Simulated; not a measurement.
## Single-point calculation of NbN

System: NbN (P6₃/mmc, 4 atoms in the cell).
Method: DFT PBE, scalar-relativistic, plane waves, PAW, PAW set soft_1, no spin polarisation.

The structure derives from an entry of the Crystallography Open Database. Figures and captions count atoms from 1; the log counts them from 0 in places.

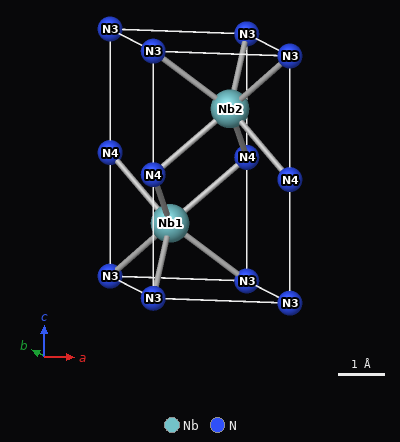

*The structure (ball-and-stick view of the cell of the calculation, seen slightly off an axis; atoms are numbered from 1 in the order of the input).*

Input:
```yaml
crystal:
  lattice:
    - [3.0529, 0.0, 0.0]
    - [-1.52645, 2.6438889552, 0.0]
    - [0.0, 0.0, 5.4757]
  atoms:
    - { symbol: Nb, position: [0.3333333333, 0.6666666667, 0.25] }
    - { symbol: Nb, position: [0.6666666667, 0.3333333333, 0.75] }
    - { symbol: "N", position: [0.0, 0.0, 0.0] }
    - { symbol: "N", position: [0.0, 0.0, 0.5] }
basis:
  ecutwfc: 520.0
kpoints:
  mp_grid: { grid: [15, 15, 8] }
hamiltonian:
  xc: pbe
  pseudopotentials: { kind: paw, paw: { folder: soft_1 } }
scf:
  occupations: { method: gaussian, width: 0.15 }
output:
  forces: true
  stress: true
  eigenvalues: true
  write_density: true
  write_potential: true
  elf: true
  volumetric_format: npy
```

Command:
```bash
dft run input.yaml --threads 2 --pin off --max-ram 4096MiB --backend cpu --events-out ev --progress --plain --runs-dir out
```

Output:
```
Engine: dft, aarch64-unknown-linux-gnu
Pseudopotentials: kind: paw
Pseudopotential: Nb, paw, valence charge 13, recommended cutoff 420 eV (normal), [file]
Pseudopotential: N, paw, valence charge 5, recommended cutoff 420 eV (normal), [file]
Functional definition: PBE
  parameter kappa = 0.804
  parameter beta = 0.06672455060314922
  exchange = pbe_x(kappa = kappa, mu = beta*pi^2/3)
  correlation = pbe_c(beta = beta)
Crystal: 4 atoms, lattice volume = 44.197 Å³
Basis set: ecut = 520 eV, 1173 PW (Γ), exchange–correlation on 48×48×90 points (8 copies of the dense FFT grid, shifted against one another)
Bands: 22, of which v1, the nominal top of the filled ones, is band 18 counted from 1 (17 counted from 0)
Symmetry: 24 space group operations
Space group: P63/mmc (ITA 194), of the structure as read, at distance tolerance 3.5e-5 Å
k-points: 135 of 1800
Non-local potential: Nb, projectors of the file, l = 0: 3, l = 1: 2, l = 2: 2, l = 3: 1
Non-local potential: N, projectors of the file, l = 0: 2, l = 1: 2, l = 2: 1
PAW form: soft (Blöchl's): semilocal exchange-correlation on the pseudo side does not see the compensation charge
PAW one-centre angular grid: Nb, 590 points (default); XC on 64 Gauss nodes
PAW one-centre angular grid: N, 110 points (default); XC on 64 Gauss nodes
Initial density: superposition of atomic densities (chi_scale 0.1, normalization cell, long waves kept (reshape's long-wave potential 0.00 eV rms))
Initial wavefunctions: pseudopotential atomic-orbital guess
Functional: x = pbe(κ = 0.804, μ = 0.2195149727645171), c = pbe(β = 0.06672455060314922)
SCF iter   1: F=—  HF=-9878.475237 eV  |F-HF|=—  |Δ(HF+E_count)|=         —  Δρ=1.03e-1  dr2=6.10e0  ethr=3.10e-3  ⟨swp⟩=5.1  Hψ=26400  notcnv=0
automatic band count: the SCF goes on with 26 bands, as 22 were too few: the levels above may hold too much charge
preconditioner: auto → Kerker (q_TF=auto, 2.637 Å⁻¹)  [metal: Δε(μ)=0.054 eV  Ē_g=10.670 eV  σ=0.150 eV  W_gap=0.20  n_scr=10 (ndim 8)  ℏωp=25.0 eV  f_vac=0.000  D(μ)=0.97/eV (n_scr^D=2)]
SCF iter   2: F=—  HF=-9877.131857 eV  |F-HF|=—  |Δ(HF+E_count)|=    1.34e0  Δρ=4.27e-2  dr2=5.12e-1  ethr=3.10e-3  ⟨swp⟩=2.1  Hψ=6737  notcnv=0  defer=292
SCF iter   3: F=—  HF=-9877.035876 eV  |F-HF|=—  |Δ(HF+E_count)|=   9.60e-2  Δρ=2.17e-2  dr2=1.21e-1  ethr=1.42e-3  ⟨swp⟩=2.1  Hψ=5148  notcnv=0  defer=286
SCF iter   4: F=—  HF=-9877.017177 eV  |F-HF|=—  |Δ(HF+E_count)|=   1.87e-2  Δρ=1.95e-3  dr2=9.07e-4  ethr=3.36e-4  ⟨swp⟩=2.3  Hψ=5485  notcnv=0  defer=286
SCF iter   5: F=—  HF=-9877.017520 eV  |F-HF|=—  |Δ(HF+E_count)|=   3.43e-4  Δρ=3.92e-4  dr2=5.69e-5  ethr=2.52e-6  ⟨swp⟩=2.4  Hψ=5457  notcnv=0  defer=286
SCF iter   6: F=—  HF=-9877.017520 eV  |F-HF|=—  |Δ(HF+E_count)|=   7.12e-7  Δρ=7.43e-5  dr2=1.89e-6  ethr=1.58e-7  ⟨swp⟩=2.4  Hψ=4792  notcnv=0  defer=286
SCF iter   7: F=—  HF=-9877.017520 eV  |F-HF|=—  |Δ(HF+E_count)|=   2.12e-7  Δρ=1.87e-5  dr2=1.48e-7  ethr=2.78e-10  ⟨swp⟩=13.8  Hψ=23168  notcnv=0
SCF iter   8: F=-9877.017520 eV  HF=-9877.017520 eV  |F-HF|=4.71e-10  |Δ(HF+E_count)|=   5.47e-9  Δρ=2.47e-6  dr2=2.34e-9  ethr=2.78e-10  ⟨swp⟩=7.3  Hψ=17258  notcnv=0
SCF 1 converged in 8 iterations: F = -9877.017520 eV  dr2 = 2.34e-9
  greatest PAW one-centre occupation: 0.998 electrons in one spin orbital (limit 2), on the Nb atom at site 1 (counted from 0), in its partial waves of l = 0
```

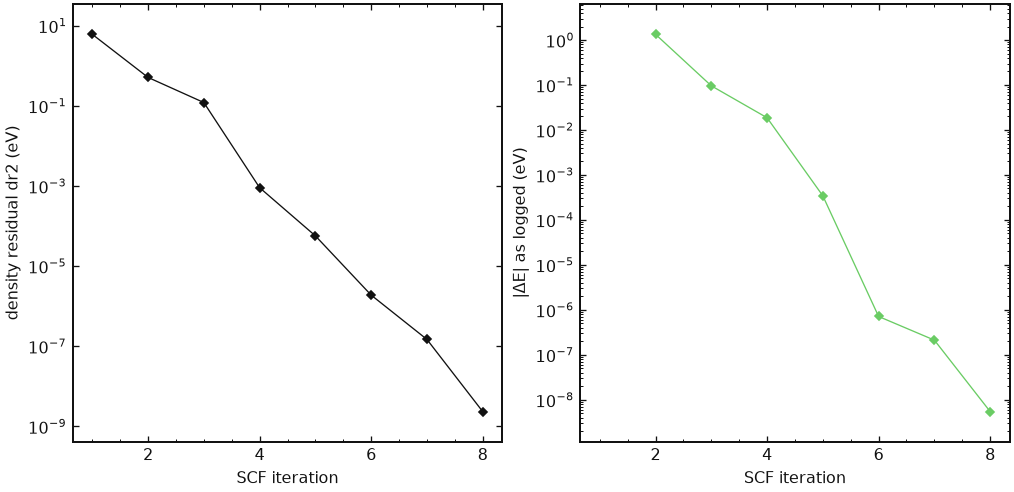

*Convergence of the self-consistent field: density residual dr2 and size of the energy change against the SCF iteration.*

The residual falls at every step.

```
SCF converged after 8 iterations
Free energy (F): -9877.017520 eV
Harris-Foulkes:  -9877.017520 eV  (|F-HF|=4.71e-10)
Internal energy: -9877.005806 eV  (E = F + TS)
E sigma→0 (E₀):  -9877.011663 eV
Entropy (-TS):   -0.011714 eV (-2.929 meV/atom)
Fermi energy:    19.415154 eV
--- Per-component energies (eV) ---
  E_band       = -51.233328
  E_kinetic    = 1002.469035
  E_local      = -1385.901821  (includes V_loc(G=0)·N_el)
  E_nonlocal   = 255.710279
  E_hartree    = 451.547483
  E_xc         = -451.422314
  E_vxc        = -553.636283  (∫ρ·V_xc dr)
  E_paw        = -6418.503026  (= ΣΔE_a)
  E_vpaw       = -272.969386  (= ΣTr[D̂ρ^β])
  E_aug_tail   = -0.000014  (compensation charges beyond the density's cutoff)
  E_ewald      = -3330.905428
  E_smearing   = -0.011714  (= −TS)
  E_closure    = 0.000000  (closes the sum)
  Σ components = -9877.017520   (vs F -9877.017520, Δ=0.00e0)
--- Forces (eV/Å), atoms counted from 1 ---
  atom   1  Nb     0.00000000    -0.00000000     0.00000000
  atom   2  Nb     0.00000000     0.00000000     0.00000000
  atom   3  N      0.00000000     0.00000000     0.00000000
  atom   4  N      0.00000000     0.00000000    -0.00000000
  max |Σ_I F_I| component: 2.78e-17 eV/Å
--- Stress (GPa, compression-positive) ---
      -14.080522      -0.000000       0.000000
       -0.000000     -14.080522       0.000000
        0.000000       0.000000       2.610794
  P = ⅓ Tr σ = -8.5168 GPa (-85.168 kbar)
--- Band table (eV; the first three rows and the last of 135) ---
  k-point 0: bands = ["-36.7594", "-36.6819", "-13.3954", "-12.6366", "-12.3864", "-12.3864", "-12.3424", "-12.3424", "2.1611", "4.5743", "10.7465", "14.0810", "14.0810", "15.2032", "15.2032", "16.8997", "16.9335", "18.3232", "18.3232", "19.3849", "19.3849", "20.0482", "21.3227", "22.8910", "22.8910", "23.9179"]
  k-point 1: bands = ["-36.7565", "-36.6849", "-13.3683", "-12.6675", "-12.3847", "-12.3847", "-12.3441", "-12.3441", "2.2374", "4.4530", "10.9197", "14.0959", "14.0959", "15.1060", "15.1060", "15.9599", "17.7636", "18.5029", "18.5029", "19.4859", "19.4859", "20.0388", "21.4583", "22.7540", "22.7540", "23.7047"]
  k-point 2: bands = ["-36.7482", "-36.6934", "-13.2904", "-12.7545", "-12.3799", "-12.3799", "-12.3488", "-12.3488", "2.4584", "4.1304", "11.4010", "14.1466", "14.1466", "14.8784", "14.8784", "14.9468", "18.4801", "18.9632", "18.9632", "19.7558", "19.7558", "19.9888", "21.8182", "22.3977", "22.3977", "23.1629"]
  k-point 134: bands = ["-36.6018", "-36.6018", "-13.0355", "-13.0355", "-13.0087", "-13.0087", "-12.6702", "-12.6702", "3.8843", "3.8843", "11.7012", "11.7012", "13.5521", "13.5521", "14.4861", "14.4861", "18.6562", "18.6562", "20.7273", "20.7273", "22.7564", "22.7564", "22.7804", "22.7804", "23.9194", "23.9194"]
```

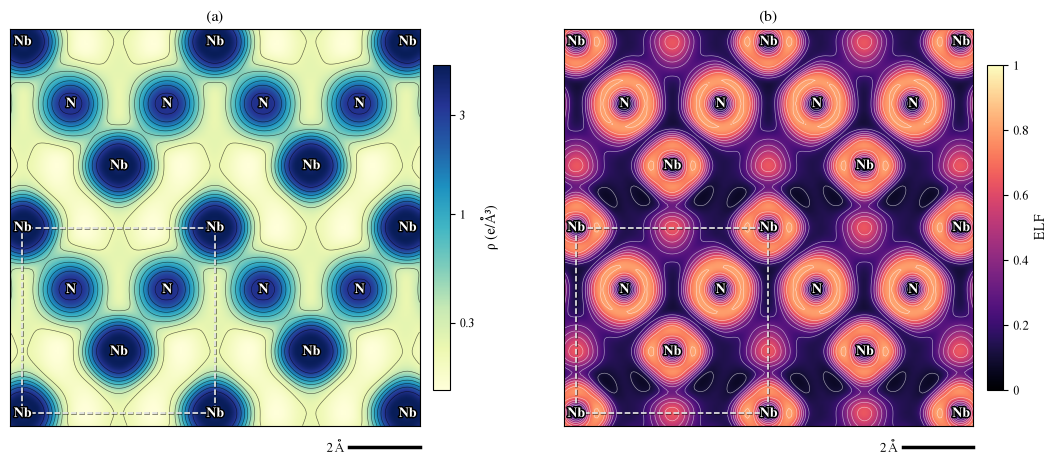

*(a) valence pseudo-density; (b) electron localisation function on the (110) plane of the conventional cell.*

Atoms in the plane: Nb and N. Nb–N (2.23 Å): ρ is about 0.53 e/Å³ halfway; the ELF is about 0.20 at the midpoint (a polar contact without a shared pair, in a metal). Away from the nuclei the density in this plane falls to 0.14 e/Å³ at its lowest. The ELF has a maximum of about 0.65 in the space between the atoms. The strong features right at Nb lie inside the PAW spheres (semicore, d or f shells) and say nothing about bonding. In a PAW calculation such maps are meaningful between the atoms, not at the nuclei.

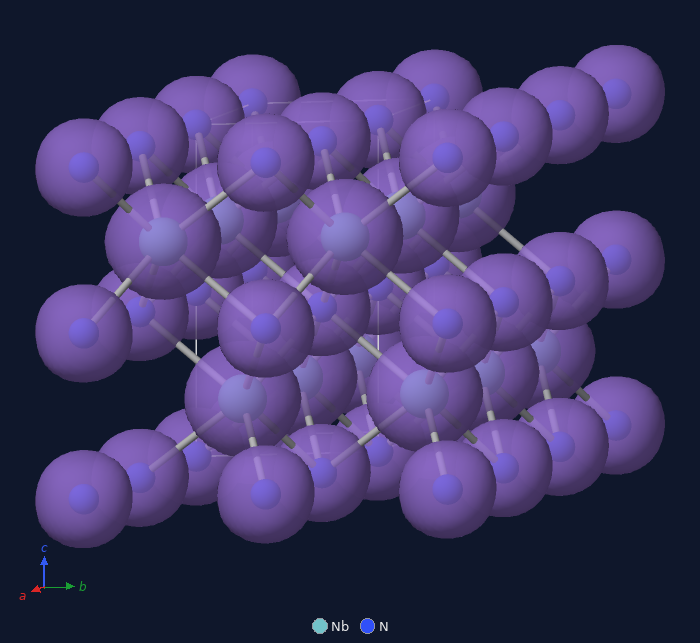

*Isosurface of the valence charge density (pseudo) at 0.8 e/Å³ (purple), seen slightly off an axis. Sticks mark near contacts. The outline is the cell set on symmetry axes.*

At this value the density breaks into separate islands; it holds about 70 % of the electrons treated as valence (semicore included). It is pinched off along the Nb–N (2.23 Å) contacts. On the grid the lowest density along these lines, outside the cores, is 0.53 e/Å³ (Nb–N, 2.23 Å).

Summary:

| quantity | value |
| --- | --- |
| outcome | converged |
| space group (tolerance 0.01 Å) | P6₃/mmc (194) |
| electrons treated | 36 |
| free energy | −9877.0175 eV |
| Fermi energy | 19.415 eV |
| gap on the k-point mesh | none (metallic) |
| pressure | −8.52 GPa |
| largest force (length of the vector) | under 0.001 eV/Å |
| hardware | 2 threads of Arm Neoverse N1, 98 GiB of memory available, shared host |
| wall time | 15 s (CPU time 29 s) |
| peak memory | 0.43 GiB |
